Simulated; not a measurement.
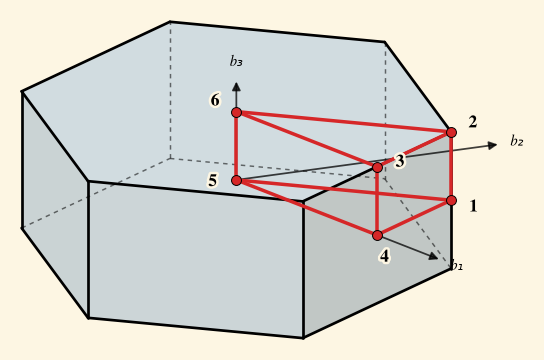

The first Brillouin zone of a primitive hexagonal lattice (hP; extended symbol hP2) is drawn with its special points numbered. Crystal: AcCl2, the end point of a relaxation at fixed volume with DFT PBEsol, scalar-relativistic, plane waves, PAW; the starting structure was generated, so it need not be a known form of this composition. The drawing is computed from the coordinates (standard cell, symmetry found to 0.002 Å).

a = 4.027 Å, b = 4.027 Å, c = 8.781 Å, α = 90.00°, β = 90.00°, γ = 120.00°.

Labels and path follow the convention of Hinuma et al. (2017), as computed by seekpath; the arrows show the directions of the reciprocal primitive vectors b₁, b₂, b₃, in which coordinates are given.

### Which special point is each number?

```csv
no.,label,coordinates
1,K,"(1/3, 1/3, 0)"
2,H,"(1/3, 1/3, 1/2)"
3,L,"(1/2, 0, 1/2)"
4,M,"(1/2, 0, 0)"
5,Γ,"(0, 0, 0)"
6,A,"(0, 0, 1/2)"
```

The PBEsol fixed-volume relaxation behind this (3 atoms in its input) took 19 s (wall time) on 4 threads (processor not recorded). Command: `dft run input.yaml --threads 4 --pin off --max-ram 4096MiB --backend cpu --events-out ev --progress --plain --runs-dir out`. The program was a development build.
